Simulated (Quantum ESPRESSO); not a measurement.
## YS (Fm-3m): potentials for phonons

Wanted: the same phonon run on YS (Fm-3m) at several levels.

Method: DFT LDA, scalar-relativistic, plane waves, PseudoDojo norm-conserving pseudopotentials, in Quantum ESPRESSO 7.5.

### 1. The structure

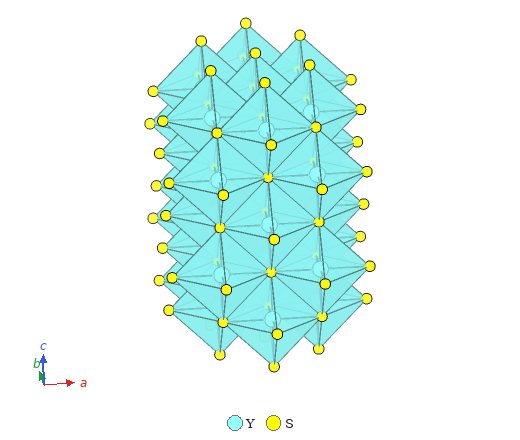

The cell as given, slightly off an axis (yttrium light teal, sulfur yellow). 1×2×2 cells are drawn. This picture shows the conventional cell, with its axes. Some periodic images of atoms are drawn too.

### 2. A first look

A cheap run with smearing and empty bands tells whether the crystal has a gap, which decides between fixed occupations and smearing later on.

File probe.in:

```
&CONTROL
  calculation = 'scf'
  prefix      = 'x'
  outdir      = './tmp'
  pseudo_dir  = './pseudo'
  tprnfor     = .true.
  tstress     = .true.
  verbosity   = 'high'
/
&SYSTEM
  ibrav       = 0
  nat         = 2
  ntyp        = 2
  ecutwfc     = 72.0
  occupations = 'smearing'
  smearing    = 'gaussian'
  degauss     = 0.01
/
&ELECTRONS
  conv_thr         = 1.0d-07
  mixing_beta      = 0.7
  electron_maxstep = 100
/
ATOMIC_SPECIES
 Y      88.9058  Y.upf
 S      32.0600  S.upf
CELL_PARAMETERS angstrom
     0.000000000    2.743650000    2.743650000
     2.743650000    0.000000000    2.743650000
     2.743650000    2.743650000    0.000000000
ATOMIC_POSITIONS crystal
 Y      0.500000000   0.500000000   0.500000000
 S      0.000000000   0.000000000   0.000000000
K_POINTS automatic
 6 6 6 0 0 0
```

On the command line:

```sh
$ OMP_NUM_THREADS=1 mpirun -n 4 pw.x -nk 4 -in probe.in > probe.out
```

Log:

```text
[banners, grids, parts of the stress and lines that vanish by symmetry left out]
Program PWSCF v.7.5
     Message from routine setup:
     using ibrav=0 with symmetry is DISCOURAGED, use correct ibrav instead
[...]
kinetic-energy cutoff     =      72.0000  Ry
     charge density cutoff     =     288.0000  Ry
     scf convergence threshold =      1.0E-07
[...]
Exchange-correlation= SLA  PW   NOGX NOGC
                           (   1   4   0   0   0   0   0)
[...]
48 Sym. Ops., with inversion, found
[...]
(     0          1          0      )
                  (     0          0          1      )
[...]
( -0.0000000  1.0000000  0.0000000 )
                  ( -0.0000000  0.0000000  1.0000000 )
[...]
(     1          0         -1      )
                  (     0          0         -1      )
[...]
(  0.0000000 -1.0000000 -0.0000000 )
[...]
(    -1          1          0      )
                  (     0          1         -1      )
[...]
( -1.0000000  0.0000000 -0.0000000 )
                  ( -0.0000000  1.0000000 -0.0000000 )
[...]
number of k points=    16  Gaussian smearing, width (Ry)=  0.0100
[...]
End of self-consistent calculation
[...]
the Fermi energy is    12.4204 ev
!    total energy              =    -104.15865098 Ry
[...]
convergence has been achieved in   8 iterations
[...]
atom    1 type  1   force =    -0.00000000    0.00000000    0.00000000
     atom    2 type  2   force =     0.00000000   -0.00000000   -0.00000000
[...]
Total force =     0.000000     Total SCF correction =     0.000000
[...]
total   stress  (Ry/bohr**3)                   (kbar)     P=      -39.68
[...]
XML data file, charge density, pseudopotentials, collected wavefunctions

   JOB DONE.
```

Run time: 5 s. Hardware: 4 MPI ranks of Arm Neoverse N1, shared host; 20 s of CPU time.

Numbers from this step:

```yaml
volume_per_atom: 20.65 Å³
pressure: -3.968 GPa
gap_on_the_k_mesh: 0 eV
```

No gap opens on this mesh, so smearing is kept; the start stands at -4.0 GPa.

### 3. Relaxing the cell and atoms

The relaxation runs at a cutoff a fifth above that of the response, since stress converges more slowly with the basis than frequencies do. Forces and stress are brought to rest with tight thresholds.

File relax.in:

```
&CONTROL
  calculation   = 'vc-relax'
  prefix        = 'x'
  outdir        = './tmp'
  pseudo_dir    = './pseudo'
  tprnfor       = .true.
  tstress       = .true.
  forc_conv_thr = 2.0d-05
  etot_conv_thr = 1.0d-07
  nstep         = 40
/
&SYSTEM
  ibrav       = 0
  nat         = 2
  ntyp        = 2
  ecutwfc     = 86
  occupations = 'smearing'
  smearing    = 'mv'
  degauss     = 0.02
/
&ELECTRONS
  conv_thr         = 1.0d-11
  mixing_beta      = 0.7
  electron_maxstep = 100
/
&IONS
/
&CELL
  press_conv_thr = 0.2
/
ATOMIC_SPECIES
 Y      88.9058  Y.upf
 S      32.0600  S.upf
CELL_PARAMETERS angstrom
     0.000000000    2.743650000    2.743650000
     2.743650000    0.000000000    2.743650000
     2.743650000    2.743650000    0.000000000
ATOMIC_POSITIONS crystal
 Y      0.500000000   0.500000000   0.500000000
 S      0.000000000   0.000000000   0.000000000
K_POINTS automatic
 12 12 12 0 0 0
```

On the command line:

```sh
$ OMP_NUM_THREADS=1 mpirun -n 4 pw.x -nk 4 -in relax.in > relax.out
```

Log:

```text
[banners, grids, parts of the stress and lines that vanish by symmetry left out]
[banner, memory and clock lines left out]
Program PWSCF v.7.5

[...]
kinetic-energy cutoff     =      86.0000  Ry
     charge density cutoff     =     344.0000  Ry
     scf convergence threshold =      1.0E-11
[...]
energy convergence thresh.=      1.0E-07
     force convergence thresh. =      2.0E-05
     press convergence thresh. =      2.0E-01
     Exchange-correlation= SLA  PW   NOGX NOGC
                           (   1   4   0   0   0   0   0)
[...]
48 Sym. Ops., with inversion, found
[...]
number of k points=    72  Marzari-Vanderbilt smearing, width (Ry)=  0.0200
[...]
End of self-consistent calculation
[...]
the Fermi energy is    12.3165 ev
!    total energy              =    -104.15674557 Ry
[...]
convergence has been achieved in  12 iterations
[...]
atom    1 type  1   force =    -0.00000000    0.00000000    0.00000000
     atom    2 type  2   force =     0.00000000    0.00000000    0.00000000
     Total force =     0.000000     Total SCF correction =     0.000000
[...]
total   stress  (Ry/bohr**3)                   (kbar)     P=      -39.22
[...]
number of bfgs steps    =   0
[...]
CELL_PARAMETERS (angstrom)
[...]
ATOMIC_POSITIONS (crystal)
Y                0.5000000000        0.5000000000        0.5000000000
S                0.0000000000        0.0000000000        0.0000000000
[...]
New effective cutoffs (rho, wfc):  348.28   87.14
[...]
End of self-consistent calculation
[...]
the Fermi energy is    12.5815 ev
!    total energy              =    -104.15786118 Ry
[...]
convergence has been achieved in   7 iterations
[...]
atom    1 type  1   force =    -0.00000000    0.00000000    0.00000000
     atom    2 type  2   force =     0.00000000   -0.00000000   -0.00000000
     Total force =     0.000000     Total SCF correction =     0.000000
[...]
total   stress  (Ry/bohr**3)                   (kbar)     P=      -19.70
[...]
number of bfgs steps    =   1
[...]
CELL_PARAMETERS (angstrom)
[...]
ATOMIC_POSITIONS (crystal)
Y                0.5000000000        0.5000000000        0.5000000000
S               -0.0000000000       -0.0000000000        0.0000000000
[...]
New effective cutoffs (rho, wfc):  352.92   88.30
[...]
End of self-consistent calculation
[...]
the Fermi energy is    12.8473 ev
!    total energy              =    -104.15820203 Ry
[...]
convergence has been achieved in   8 iterations
[...]
atom    1 type  1   force =     0.00000000    0.00000000    0.00000000
     atom    2 type  2   force =     0.00000000    0.00000000   -0.00000000
     Total force =     0.000000     Total SCF correction =     0.000000
[...]
total   stress  (Ry/bohr**3)                   (kbar)     P=        1.40
[...]
number of bfgs steps    =   2
[...]
CELL_PARAMETERS (angstrom)
[...]
ATOMIC_POSITIONS (crystal)
[...]
New effective cutoffs (rho, wfc):  352.61   88.22
[...]
End of self-consistent calculation
[...]
the Fermi energy is    12.8297 ev
!    total energy              =    -104.15820365 Ry
[...]
convergence has been achieved in   6 iterations
[...]
atom    1 type  1   force =     0.00000000   -0.00000000    0.00000000
     atom    2 type  2   force =     0.00000000    0.00000000   -0.00000000
     Total force =     0.000000     Total SCF correction =     0.000000
[...]
total   stress  (Ry/bohr**3)                   (kbar)     P=       -0.04
[...]
number of bfgs steps    =   3
[...]
small trust_radius: resetting bfgs history
[...]
CELL_PARAMETERS (angstrom)
[...]
ATOMIC_POSITIONS (crystal)
[...]
New effective cutoffs (rho, wfc):  352.62   88.23
[...]
End of self-consistent calculation
[...]
the Fermi energy is    12.8300 ev
!    total energy              =    -104.15820365 Ry
[...]
convergence has been achieved in   3 iterations
[...]
atom    1 type  1   force =     0.00000000    0.00000000   -0.00000000
     atom    2 type  2   force =     0.00000000    0.00000000   -0.00000000
     Total force =     0.000000     Total SCF correction =     0.000000
[...]
total   stress  (Ry/bohr**3)                   (kbar)     P=       -0.02
[...]
bfgs converged in   5 scf cycles and   4 bfgs steps
[...]
End of BFGS Geometry Optimization
     Final enthalpy           =    -104.1582036524 Ry
     File ./tmp/x.bfgs deleted, as requested
[...]
CELL_PARAMETERS (angstrom)
[...]
ATOMIC_POSITIONS (crystal)
Y                0.5000000000        0.5000000000        0.5000000000
S               -0.0000000000       -0.0000000000        0.0000000000
[...]
Final scf calculation at the relaxed structure.
[...]
kinetic-energy cutoff     =      86.0000  Ry
     charge density cutoff     =     344.0000  Ry
     scf convergence threshold =      1.0E-13
[...]
press convergence thresh. =      2.0E-01
     Exchange-correlation= SLA  PW   NOGX NOGC
                           (   1   4   0   0   0   0   0)
[...]
48 Sym. Ops., with inversion, found
[...]
number of k points=    72  Marzari-Vanderbilt smearing, width (Ry)=  0.0200
[...]
c_bands:  1 eigenvalues not converged
     c_bands:  1 eigenvalues not converged
     c_bands:  1 eigenvalues not converged
[...]
End of self-consistent calculation
[...]
the Fermi energy is    12.8300 ev
!    total energy              =    -104.15819999 Ry
[...]
convergence has been achieved in  14 iterations
[...]
atom    1 type  1   force =    -0.00000000    0.00000000   -0.00000000
     atom    2 type  2   force =     0.00000000   -0.00000000    0.00000000
     Total force =     0.000000     Total SCF correction =     0.000000
[...]
total   stress  (Ry/bohr**3)                   (kbar)     P=       -0.01
[...]
XML data file, charge density, pseudopotentials, collected wavefunctions
```

Elapsed: 3.1 min, on 4 MPI ranks; 13 min of CPU time.

Step by step:

```
step  energy less that of the first step (eV)  largest force (eV/Å)  pressure (GPa)  volume (Å³)
   1                                   0.0000                0.0000           -3.92        41.31
   2                                  -0.0152                0.0000           -1.97        40.49
   3                                  -0.0198                0.0000            0.14        39.69
   4                                  -0.0198                0.0000            0.00        39.74
   5                                  -0.0198                0.0000            0.00        39.74
   6                                  -0.0198                0.0000            0.00        39.74
```

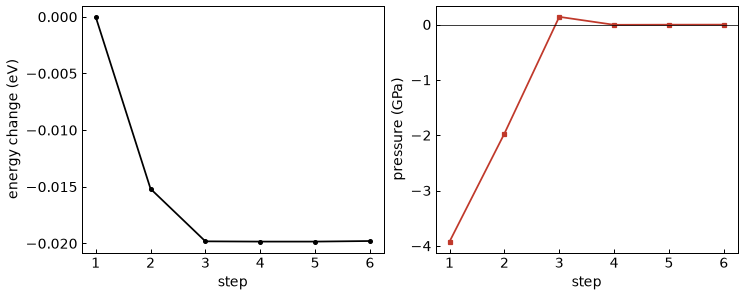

Energy and pressure along the relaxation.

```
conventional cell, symmetrised  before  after  change
                         a (Å)   5.487  5.417  -1.3 %
                         b (Å)   5.487  5.417  -1.3 %
                         c (Å)   5.487  5.417  -1.3 %
              volume (Å³/atom)   20.65  19.87  -3.8 %
```

Final coordinates:

```xyz
2
Lattice="0.0000 2.7085 2.7085 2.7085 0.0000 2.7085 2.7085 2.7085 0.0000" Properties=species:S:1:pos:R:3 pbc="T T T"
Y     2.7085    2.7085    2.7085
S     0.0000    0.0000    0.0000
```

The last row of the table of steps is pw.x's closing run on a basis chosen anew for the final cell, so its energy can jump.

This step gave:

```
volume per atom : 19.87 Å³
pressure        : -0.001 GPa
```

The volume changes by -3.8 % from the cell with which this run began.

### 4. Ground state

The response is built on this ground state, so it is converged far tighter than an energy would need. Smearing stays on, as the first look found no gap above 0.3 eV.

File scf.in:

```
&CONTROL
  calculation = 'scf'
  prefix      = 'x'
  outdir      = './tmp'
  pseudo_dir  = './pseudo'
  tprnfor     = .true.
  tstress     = .true.
/
&SYSTEM
  ibrav       = 0
  nat         = 2
  ntyp        = 2
  ecutwfc     = 72.0
  occupations = 'smearing'
  smearing    = 'mv'
  degauss     = 0.02
/
&ELECTRONS
  conv_thr         = 1.0d-12
  mixing_beta      = 0.7
  electron_maxstep = 100
/
ATOMIC_SPECIES
 Y      88.9058  Y.upf
 S      32.0600  S.upf
CELL_PARAMETERS angstrom
     0.000000000    2.708549388    2.708549388
     2.708549388    0.000000000    2.708549388
     2.708549388    2.708549388    0.000000000
ATOMIC_POSITIONS crystal
 Y      0.500000000   0.500000000   0.500000000
 S      0.000000000   0.000000000   0.000000000
K_POINTS automatic
 12 12 12 0 0 0
```

On the command line:

```sh
$ OMP_NUM_THREADS=1 mpirun -n 4 pw.x -nk 4 -in scf.in > scf.out
```

Log:

```text
[banners, grids, parts of the stress and lines that vanish by symmetry left out]
[banner, memory and clock lines left out]
Program PWSCF v.7.5

[...]
kinetic-energy cutoff     =      72.0000  Ry
     charge density cutoff     =     288.0000  Ry
     scf convergence threshold =      1.0E-12
[...]
Exchange-correlation= SLA  PW   NOGX NOGC
                           (   1   4   0   0   0   0   0)
[...]
48 Sym. Ops., with inversion, found
[...]
number of k points=    72  Marzari-Vanderbilt smearing, width (Ry)=  0.0200
[...]
End of self-consistent calculation
[...]
the Fermi energy is    12.8300 ev
!    total energy              =    -104.15817743 Ry
[...]
convergence has been achieved in  12 iterations
[...]
atom    1 type  1   force =     0.00000000    0.00000000   -0.00000000
     atom    2 type  2   force =     0.00000000   -0.00000000    0.00000000
     Total force =     0.000000     Total SCF correction =     0.000000
[...]
total   stress  (Ry/bohr**3)                   (kbar)     P=       -0.15
[...]
XML data file, charge density, pseudopotentials, collected wavefunctions
```

The job ended after 24 s (4 MPI ranks; 98 s of CPU time).

This step gave:

```
pressure : -0.015 GPa
```

The cell stands at -0.015 GPa, close enough for phonons.

### 5. Linear response at Γ

At q = 0 one unit cell holds all displacements; symmetry groups them into irreducible representations that are solved one by one. With smeared occupations no response to a homogeneous field can be asked.

File ph.in:

```
phonons
&INPUTPH
  prefix       = 'x'
  outdir       = './tmp'
  fildyn       = 'g.dyn'
  tr2_ph       = 1.0d-18
  alpha_mix(1) = 0.4
  nmix_ph      = 8
/
0.000000000000 0.000000000000 0.000000000000
```

On the command line:

```sh
$ OMP_NUM_THREADS=1 mpirun -n 4 ph.x -nk 4 -in ph.in > ph.out
```

Log:

```text
[banners, grids, parts of the stress and lines that vanish by symmetry left out]
[banner, memory and clock lines left out]
Program PHONON v.7.5

     ./tmp/x.save/

     IMPORTANT: XC functional enforced from input :
     Exchange-correlation= PW
                           (   1   4   0   0   0   0   0)
     Any further DFT definition will be discarded
     Please, verify this is what you really want

     G-vector sticks info

     Reading collected, re-writing distributed wavefunctions in ./tmp/

     Number and degeneracy of irreps per q-point
       N         xq(1)         xq(2)         xq(3)   N irreps
       1   0.000000000   0.000000000   0.000000000       2
        3   3

     Calculation of q =    0.0000000   0.0000000   0.0000000

Possibly too few bands at point    1   0.00000   0.00000   0.00000

     phonons

     bravais-lattice index     =            0
     lattice parameter (alat)  =       7.2385  a.u.
     unit-cell volume          =     268.1865 (a.u.)^3
     number of atoms/cell      =            2
     number of atomic types    =            2
     kinetic-energy cut-off    =      72.0000  Ry
     charge density cut-off    =     288.0000  Ry
     convergence threshold     =      1.0E-18
     beta                      =       0.4000
     number of iterations used =            8
     Exchange-correlation= PW
                           (   1   4   0   0   0   0   0)

     celldm(1)=    7.23853  celldm(2)=    0.00000  celldm(3)=    0.00000
     celldm(4)=    0.00000  celldm(5)=    0.00000  celldm(6)=    0.00000

     crystal axes: (cart. coord. in units of alat)
               a(1) = (  0.0000  0.7071  0.7071 )
               a(2) = (  0.7071  0.0000  0.7071 )
               a(3) = (  0.7071  0.7071  0.0000 )

     reciprocal axes: (cart. coord. in units 2 pi/alat)
               b(1) = ( -0.7071  0.7071  0.7071 )
               b(2) = (  0.7071 -0.7071  0.7071 )
               b(3) = (  0.7071  0.7071 -0.7071 )

     Atoms inside the unit cell:

     Cartesian axes

     site n.  atom      mass           positions (alat units)
        1  Y      88.9058   tau(    1) = (    0.70711    0.70711    0.70711  )
        2  S      32.0600   tau(    2) = (    0.00000    0.00000    0.00000  )

     Computing dynamical matrix for
                    q = (   0.0000000   0.0000000   0.0000000 )

     49 Sym.Ops. (with q -> -q+G )

     G cutoff =  382.2381  (  22219 G-vectors)     FFT grid: ( 40, 40, 40)

     number of k points=    72  Marzari-Vanderbilt smearing, width (Ry)=  0.0200
                       cart. coord. in units 2pi/alat
        k(    1) = (   0.0000000   0.0000000   0.0000000), wk =   0.0011574
        k(    2) = (   0.0589256   0.0589256  -0.0589256), wk =   0.0092593
        k(    3) = (   0.1178511   0.1178511  -0.1178511), wk =   0.0092593
        [... further k-points left out ...]

     PseudoPot. # 1 for Y  read from file:
     ./pseudo/Y.upf
     Pseudo is Norm-conserving + core correction, Zval = 11.0
     Using radial grid of 1724 points,  6 beta functions with:
                l(1) =   0
                l(2) =   0
                l(3) =   1
                l(4) =   1
                l(5) =   2
                l(6) =   2

     PseudoPot. # 2 for S  read from file:
     ./pseudo/S.upf
     Pseudo is Norm-conserving + core correction, Zval =  6.0
     Using radial grid of 1132 points,  6 beta functions with:
                l(1) =   0
                l(2) =   0
                l(3) =   1
                l(4) =   1
                l(5) =   2
                l(6) =   2

     Mode symmetry, O_h (m-3m)  point group:

     Atomic displacements:
     There are    2 irreducible representations

     Representation     1      3 modes -  To be done

     Representation     2      3 modes -  To be done

     Alpha used in Ewald sum =   2.8000

     Representation #   1 modes #   1   2   3

     Self-consistent Calculation
      iter #   1   av.it.:   5.8
      thresh= 1.000E-02 alpha_mix =  0.400 |ddv_scf|^2 =  1.968E-07
      iter #   2   av.it.:  10.9
      thresh= 4.437E-05 alpha_mix =  0.400 |ddv_scf|^2 =  1.045E-08
      iter #   3   av.it.:  11.0
      thresh= 1.022E-05 alpha_mix =  0.400 |ddv_scf|^2 =  5.990E-10
      iter #   4   av.it.:  11.6
      thresh= 2.447E-06 alpha_mix =  0.400 |ddv_scf|^2 =  1.124E-11
      iter #   5   av.it.:  11.7
      thresh= 3.352E-07 alpha_mix =  0.400 |ddv_scf|^2 =  3.254E-13
      iter #   6   av.it.:  11.4
      thresh= 5.704E-08 alpha_mix =  0.400 |ddv_scf|^2 =  3.999E-14
      iter #   7   av.it.:  11.9
      thresh= 2.000E-08 alpha_mix =  0.400 |ddv_scf|^2 =  2.582E-16
      iter #   8   av.it.:  12.1
      thresh= 1.607E-09 alpha_mix =  0.400 |ddv_scf|^2 =  8.934E-19

     End of self-consistent calculation

     Convergence has been achieved

     Representation #   2 modes #   4   5   6

     Self-consistent Calculation
      iter #   1   av.it.:   6.8
      thresh= 1.000E-02 alpha_mix =  0.400 |ddv_scf|^2 =  9.202E-07
      iter #   2   av.it.:  11.4
      thresh= 9.593E-05 alpha_mix =  0.400 |ddv_scf|^2 =  5.307E-08
      iter #   3   av.it.:  11.4
      thresh= 2.304E-05 alpha_mix =  0.400 |ddv_scf|^2 =  1.669E-09
      iter #   4   av.it.:  11.8
      thresh= 4.085E-06 alpha_mix =  0.400 |ddv_scf|^2 =  8.373E-11
      iter #   5   av.it.:  12.1
      thresh= 9.150E-07 alpha_mix =  0.400 |ddv_scf|^2 =  1.128E-12
      iter #   6   av.it.:  11.8
      thresh= 1.062E-07 alpha_mix =  0.400 |ddv_scf|^2 =  1.288E-13
      iter #   7   av.it.:  12.4
      thresh= 3.589E-08 alpha_mix =  0.400 |ddv_scf|^2 =  3.313E-16
      iter #   8   av.it.:  11.8
      thresh= 1.820E-09 alpha_mix =  0.400 |ddv_scf|^2 =  3.146E-18
      iter #   9   av.it.:  11.7
      thresh= 1.774E-10 alpha_mix =  0.400 |ddv_scf|^2 =  9.383E-20

     End of self-consistent calculation

     Convergence has been achieved

     Number of q in the star =    1
     List of q in the star:
          1   0.000000000   0.000000000   0.000000000

     Diagonalizing the dynamical matrix

     q = (    0.000000000   0.000000000   0.000000000 )

 **************************************************************************
     freq (    1) =       0.039371 [THz] =       1.313291 [cm-1]
     freq (    2) =       0.039371 [THz] =       1.313291 [cm-1]
     freq (    3) =       0.039371 [THz] =       1.313291 [cm-1]
     freq (    4) =       9.262829 [THz] =     308.974717 [cm-1]
     freq (    5) =       9.262829 [THz] =     308.974717 [cm-1]
     freq (    6) =       9.262829 [THz] =     308.974717 [cm-1]
 **************************************************************************

     Mode symmetry, O_h (m-3m)  point group:

     freq (   1-   3) =          1.3  [cm-1]   --> T_1u G_15  G_4- I
     freq (   4-   6) =        309.0  [cm-1]   --> T_1u G_15  G_4- I
```

Run time: 4 min. Hardware: 4 MPI ranks; 16 min of CPU time.

Read from the output:

- largest acoustic frequency at the zone centre before the sum rule: 1.31 cm⁻¹
- highest optical zone-centre mode (no LO-TO term): 309.0 cm⁻¹
- lowest optical zone-centre mode: 309.0 cm⁻¹

The acoustic modes at Γ come out as far as 1.3 cm⁻¹ from zero, where they should vanish, a small numerical error.

[end of part 1 of 2]

[Host names and launcher messages were left out of these logs when they were recorded.]

[Logs are printed without paths, hosts, clocks, repeated set-up lines and the standing remarks that a program may print on its own settings, such as how far it seeks lower states.]

[Hosts, paths, dates, database ids (printed as entryN), source tags and the programs' standing remarks are cut or masked in the printed files.]
